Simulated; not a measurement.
# LiMnO₂: which moments are parallel?

LiMnO₂ (space group I4₁md, No. 109). Collinear spins, LDA+U. Red arrows stand for moments up, blue ones for moments down; the arrows' direction in space is only a way to draw them. Other atoms are drawn small. Thin lines mark a cell that repeats in the calculation.

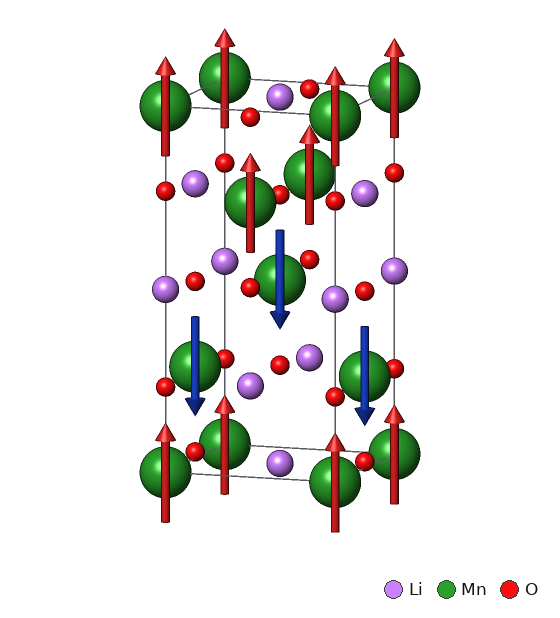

The Mn atoms carry 3.54 μB each, as the program attributes them to the atoms. Counted once each, as many moments point up as down, so the order is antiferromagnetic; the picture shows some atoms more than once. Seen from any one Mn atom, of the 4 Mn at 2.94 Å, 2 are parallel and 2 antiparallel; all four Mn at 4.09 Å are parallel; of the 8 Mn at 5.03 Å, 4 are parallel and 4 antiparallel. One run doesn't tell whether another order has a lower energy.

Cost of the run (SCF, LDA+U, spin-polarised, LiMnO2, 16 atoms, k-mesh 5×10×10, cutoff 420 eV): 75 s of wall time on 4 threads of Arm Neoverse V1, shared host.
